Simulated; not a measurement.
# Cu₂GeTe₃ in the zone of its parent lattice

Cu₂GeTe₃ (space group Imm2, No. 44), a = 4.297 Å, b = 12.645 Å and c = 5.917 Å. Its primitive cell is three times as large as that of a simpler lattice with two atoms a cell, if the elements that take turns on its sites are counted as one. Left: every level that holds over 1.5 % of a small-cell state at that k, drawn alike. Right: the same levels with an area in proportion to that share. Taken from an LDA calculation by the program (a plane-wave cutoff of 420 eV and 10 × 10 × 10 k-points). Zero is the Fermi level. Labels are those of the small cell's zone, taken as ideal and cubic; the true cell departs from that a little, so points that a cubic lattice makes alike can differ here.

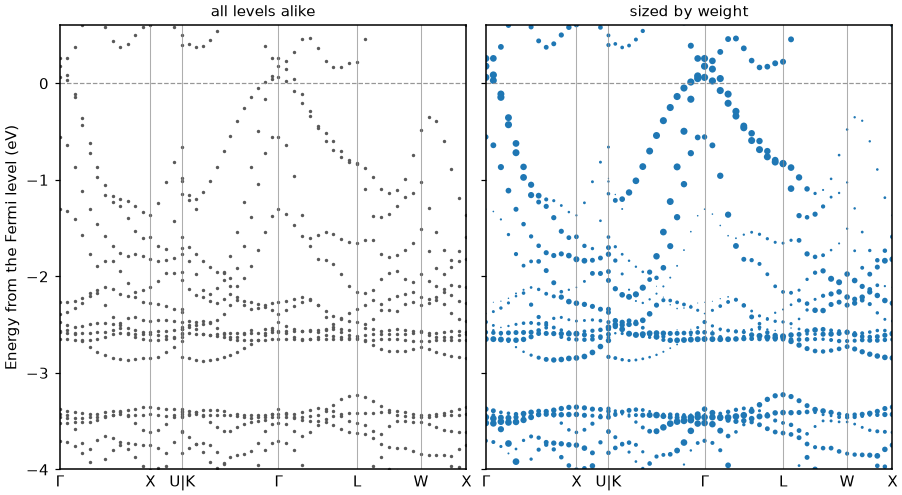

Between −4.0 eV and the Fermi level, 7 % of the weight lies in levels that hold at least 0.8 of a state (levels at one energy counted together), and 59 % in levels under half. Levels that share a state thus hold most of the filled weight in this range. Deeper bands aren't counted, and may be mixed less or more.

## Exercises

1. Why are some of the bands faint?

## Answers

1. The true cell is three times as large, so three wave vectors of the small cell fold onto one, and the order mixes their states. A state's shares over them add up to one. A state that is faint here has its weight at the others.

Counted by oxidation states this would be a semiconductor: LDA makes gaps too small and may have closed this one, or nearly so. The run has no spin–orbit coupling, which matters for Te. Whether Cu₂GeTe₃ takes this structure at room conditions isn't tested here.

Measured cost: 10 min on 2 threads of Arm Neoverse N1, shared host (SCF, states at listed k-points, bands and DOS, LDA, Cu2GeTe3, 6 atoms, k-mesh 10×10×10, cutoff 420 eV, dense mesh 14×14×14).
